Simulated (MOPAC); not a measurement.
# PM6 run of C3H4 (cyclopropene)

Aim: the adiabatic ionisation energy of C3H4 (cyclopropene) at PM6, from 2 runs. 

The calculation is run with MOPAC 23.2.5.

15 further runs of the same task are left out: 15 set aside as unsound or not needed.

**The experiment to reproduce.**

NIST CCCBDB quotes, for the gas: dipole moment 0.45 D.

How close the calculation comes is told below.

## (1) Starting point

The species is C3H4 (7 atoms), meant as a singlet with charge 0. SMILES: `C1=CC1`. All atoms were displaced at random from a relaxed shape. The run starts from this shape.

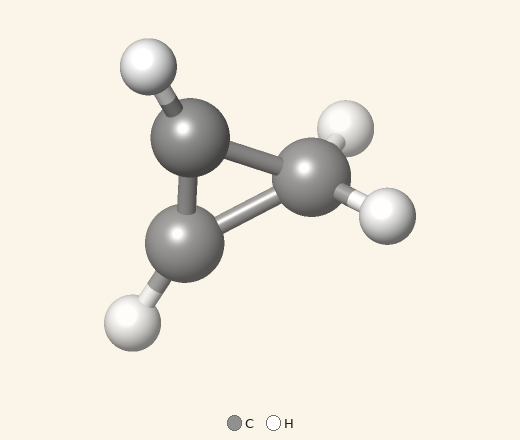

Viewed from a chosen angle; carbon grey, hydrogen white.

## (2) A structure relaxation at PM6

The input, job.mop:

```
MULLIK SINGLET GNORM=0.05 GRADIENTS DISP EF CYCLES=300 PM6 AUX(PRECISION=9) THREADS=1
optimise of C3H4

C     -0.764276    -0.249748    -0.377776
C      0.214608     0.554218    -0.648706
C      0.348575    -0.192360     0.633614
H     -1.698222    -0.718714    -0.633736
H      0.686663     1.280426    -1.266364
H      0.182159     0.316609     1.572997
H      1.046274    -1.016186     0.719270
```

Started as:

```sh
$ mopac job.mop
```

job.out:

```text
MOPAC v23.2.5
PM6 CALCULATION RESULTS
[...]
 *  GNORM      - EXIT WHEN GRADIENT NORM DROPS BELOW 0.050
[...]
           Empirical Formula: C3 H4  =     7 atoms
      MOLECULAR POINT GROUP   :   C2v
[...]
 CYCLE:     1 TIME:   0.000 TIME LEFT:  2.00D  GRAD.:   311.415 HEAT:  65.00591
[...]
 CYCLE:    19 TIME:   0.000 TIME LEFT:  2.00D  GRAD.:     0.049 HEAT:  61.07262
[...]
     SCF FIELD WAS ACHIEVED
[...]
     *    WARNING - An energy term is incorrect or missing!
     *    FINAL HEAT OF FORMATION     =     61.07262 KCAL/MOL
     *    SUM OF CONTRIBUTIONS TO HoF =     61.03167 KCAL/MOL
     *                     DIFFERENCE =      0.04095 KCAL/MOL
          TOTAL ENERGY            =       -419.21489 EV
          ELECTRONIC ENERGY       =      -1208.64271 EV
          CORE-CORE REPULSION     =        789.42782 EV
          COSMO AREA              =         83.94 SQUARE ANGSTROMS
          COSMO VOLUME            =         66.75 CUBIC ANGSTROMS
          GRADIENT NORM           =          0.04890          =       0.01848 PER ATOM
          IONIZATION POTENTIAL    =         10.018975 EV
          HOMO LUMO ENERGIES (EV) =        -10.019  0.813
          NO. OF FILLED LEVELS    =          8
          MOLECULAR WEIGHT        =         40.0646         POINT GROUP:  C2v
[...]
                             CARTESIAN COORDINATES
   1    C       -0.772810332    -0.259233893    -0.385252035
   2    C        0.220534771     0.571005907    -0.661872765
   3    C        0.339172141    -0.195020069     0.632735556
   4    H       -1.686726204    -0.722175641    -0.593000306
   5    H        0.706143747     1.278021060    -1.259460907
   6    H        0.189520819     0.302819279     1.587835383
   7    H        1.049396571    -1.012554067     0.731085888
           Empirical Formula: C3 H4  =     7 atoms
      MOLECULAR POINT GROUP   :   C2v
[...]
              NET ATOMIC CHARGES AND DIPOLE CONTRIBUTIONS
  ATOM NO.   TYPE          CHARGE      No. of ELECS.   s-Pop       p-Pop
    1          C          -0.161991        4.1620     1.11430     3.04769
    2          C          -0.161978        4.1620     1.11431     3.04767
    3          C          -0.348258        4.3483     1.07648     3.27178
    4          H           0.183894        0.8161     0.81611
    5          H           0.183899        0.8161     0.81610
    6          H           0.152219        0.8478     0.84778
    7          H           0.152214        0.8478     0.84779
 DIPOLE           X         Y         Z       TOTAL
 POINT-CHG.    -0.098     0.056    -0.185     0.216
 HYBRID         0.021    -0.012     0.040     0.047
 SUM           -0.077     0.044    -0.144     0.169
[...]
 * JOB ENDED NORMALLY *
[...]
```

It took 0.1 s on 1 thread of AMD EPYC 7R43 (Zen 3), shared host.

Step by step:

```tsv
step	energy from the first frame kept (eV)	largest force (eV/Å)
0	0.0000	9.5351
1	-0.0678	3.7295
2	-0.0963	2.2222
3	-0.1585	2.3470
4	-0.1593	1.4656
5	-0.1665	1.1396
6	-0.1688	0.3548
7	-0.1697	0.1135
8	-0.1702	0.0466
9	-0.1702	0.0637
10	-0.1704	0.0331
11	-0.1705	0.0379
12	-0.1705	0.0164
13	-0.1706	0.0066
14	-0.1706	0.0043
15	-0.1706	0.0026
16	-0.1706	0.0020
17	-0.1706	0.0019
18	-0.1706	0.0013
```

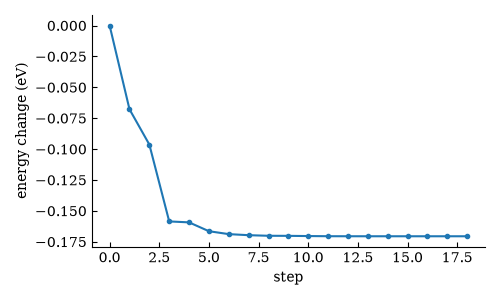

Energy along the run.

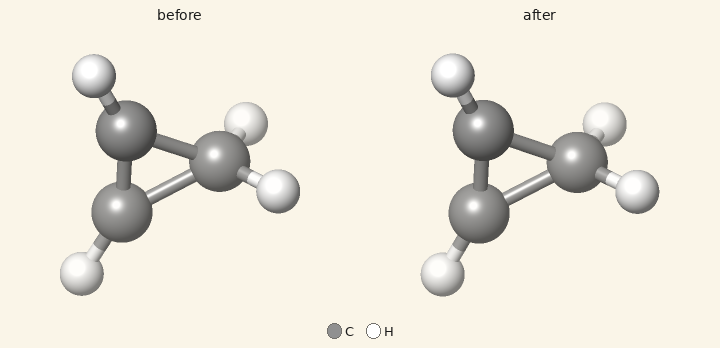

Before and after, at one scale.

After the run. Bond lengths: C1–C2 1.324 Å, C1–C3 1.509 Å, C2–C3 1.509 Å, C1–H4 1.045 Å, C2–H5 1.045 Å, C3–H6 1.087 Å, C3–H7 1.087 Å. Some angles: C1–C2–C3 64.0°, C2–C1–C3 64.0°, C1–C3–C2 52.0°, C1–C2–H5 153.1°, C3–C2–H5 142.9°, C2–C1–H4 153.2°, C3–C1–H4 142.9°, C1–C3–H6 120.7°, C1–C3–H7 120.7°, C2–C3–H6 120.7°.

## (3) The doublet cation: a geometry optimisation at PM6

The input, run.mop:

```
PM6 DOUBLET UHF GNORM=0.05 CYCLES=300 CHARGE=1 DISP AUX(PRECISION=6) T=10M THREADS=1
C3H4

C     -0.772810 1    -0.259234 1    -0.385252 1
C      0.220535 1     0.571006 1    -0.661873 1
C      0.339172 1    -0.195020 1     0.632736 1
H     -1.686726 1    -0.722176 1    -0.593000 1
H      0.706144 1     1.278021 1    -1.259461 1
H      0.189521 1     0.302819 1     1.587835 1
H      1.049397 1    -1.012554 1     0.731086 1
```

Started as:

```sh
$ mopac run.mop
```

run.out:

```text
MOPAC v23.2.5
PM6 CALCULATION RESULTS
[...]
 *  GNORM      - EXIT WHEN GRADIENT NORM DROPS BELOW 0.050
[...]
           Empirical Formula: C3 H4  =     7 atoms
      MOLECULAR POINT GROUP   :   C2v
[...]
 CYCLE:     1 TIME:   0.008 TIME LEFT: 10.00M  GRAD.:   167.039 HEAT:  286.5824
[...]
 CYCLE:    26 TIME:   0.000 TIME LEFT: 10.00M  GRAD.:     0.043 HEAT:  279.1814
[...]
     SCF FIELD WAS ACHIEVED
[...]
                              SUM =        279.18142 KCAL/MOL = FINAL HEAT OF FORMATION
          TOTAL ENERGY            =       -409.75502 EV
          ELECTRONIC ENERGY       =      -1193.60185 EV
          CORE-CORE REPULSION     =        783.84683 EV
          COSMO AREA              =         83.64 SQUARE ANGSTROMS
          COSMO VOLUME            =         66.40 CUBIC ANGSTROMS
          GRADIENT NORM           =          0.04314          =       0.01631 PER ATOM
          IONIZATION POTENTIAL    =         17.009523 EV
          ALPHA SOMO LUMO (EV)    =        -17.010 -7.292
          BETA  SOMO LUMO (EV)    =        -19.197 -8.778
          NO. OF ALPHA ELECTRONS  =          8
          NO. OF BETA  ELECTRONS  =          7
          MOLECULAR WEIGHT        =         40.0646         POINT GROUP:  C2v
[...]
                             CARTESIAN COORDINATES
   1    C       -0.791295598    -0.284934026    -0.364475720
   2    C        0.253769032     0.588471025    -0.655293682
   3    C        0.310920983    -0.178972413     0.579776635
   4    H       -1.731567714    -0.744621632    -0.602022552
   5    H        0.731058635     1.312049580    -1.288257665
   6    H        0.247134138     0.243480512     1.625780470
   7    H        1.058322936    -0.991768133     0.819345999
           Empirical Formula: C3 H4  =     7 atoms
      MOLECULAR POINT GROUP   :   C2v
[...]
              NET ATOMIC CHARGES AND DIPOLE CONTRIBUTIONS
  ATOM NO.   TYPE          CHARGE      No. of ELECS.   s-Pop       p-Pop
    1          C           0.161885        3.8381     1.17826     2.65986
    2          C           0.161986        3.8380     1.17827     2.65975
    3          C          -0.454130        4.4541     1.10014     3.35399
    4          H           0.253070        0.7469     0.74693
    5          H           0.253093        0.7469     0.74691
    6          H           0.312049        0.6880     0.68795
    7          H           0.312048        0.6880     0.68795
 DIPOLE           X         Y         Z       TOTAL
 POINT-CHG.    -0.066     0.038    -0.124     0.146
 HYBRID         0.098    -0.056     0.184     0.215
 SUM            0.032    -0.018     0.059     0.070
[...]
                    (S**2)  =    0.752770
[...]
 * JOB ENDED NORMALLY *
[...]
```

Run time: 0.12 s. Hardware: 1 thread of AMD EPYC 7R43 (Zen 3), shared host.

Steps, from the record of the run:

```tsv
step	energy from the first frame kept (eV)	largest force (eV/Å)
0	0.0000	4.2875
2	-0.2408	2.4010
4	-0.3055	0.5170
6	-0.3170	0.1960
8	-0.3197	0.1197
10	-0.3207	0.0456
12	-0.3209	0.0194
14	-0.3209	0.0061
16	-0.3209	0.0035
18	-0.3209	0.0020
20	-0.3209	0.0016
22	-0.3209	0.0030
24	-0.3209	0.0015
25	-0.3209	0.0010
```

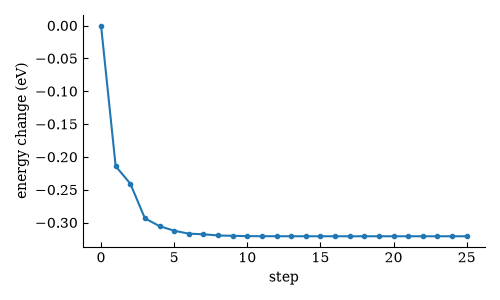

Energy along the run.

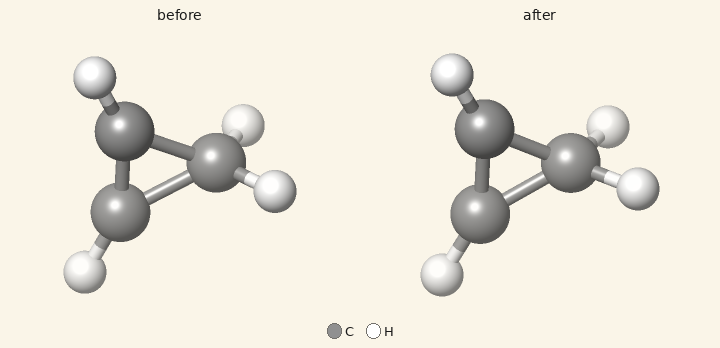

Before and after, at one scale.

After the run. Bond lengths: C1–C2 1.393 Å, C1–C3 1.455 Å, C2–C3 1.455 Å, C1–H4 1.073 Å, C2–H5 1.073 Å, C3–H6 1.130 Å, C3–H7 1.130 Å. Some angles: C1–C2–C3 61.4°, C2–C1–C3 61.4°, C1–C3–C2 57.2°, C1–C2–H5 151.6°, C3–C2–H5 147.0°, C2–C1–H4 151.6°, C3–C1–H4 147.0°, C1–C3–H6 125.8°, C1–C3–H7 125.9°, C2–C3–H6 125.9°.

## (4) Summary of results

Level: PM6.

| quantity | value |
| --- | --- |
| run 1, PM6: total energy at the end | -15.40586 Eh |
| run 1, PM6: dipole moment | 0.17 D |
| run 1, PM6: HOMO energy | -10.02 eV |
| run 1, PM6: LUMO energy | 0.81 eV |
| run 1, PM6: HOMO–LUMO gap | 10.83 eV |
| run 1, PM6: heat of formation | 61.1 kcal/mol |
| doublet cation: total energy at the end | -15.05822 Eh |
| doublet cation: HOMO energy (over α and β) | -17.01 eV |
| doublet cation: LUMO energy (over α and β) | -8.78 eV |
| doublet cation: heat of formation | 279.2 kcal/mol |
| doublet cation: ⟨S²⟩ | 0.753 |
| adiabatic ionisation energy (to the doublet cation, no zero-point term) | 9.458 eV |

**Reading.** The adiabatic ionisation energy (to the doublet cation, no zero-point term) is 9.46 eV (218 kcal/mol). The optimisation (run 1, PM6) took 18 steps and changed the energy by -0.171 eV. Mulliken charges (run 1, PM6) run from -0.44 on C3 to +0.25 on H4. The measured dipole moment is 0.45 D (NIST CCCBDB); the computed value is 0.28 D (62 %) too low. The optimisation (doublet cation) took 25 steps and changed the energy by -0.321 eV.
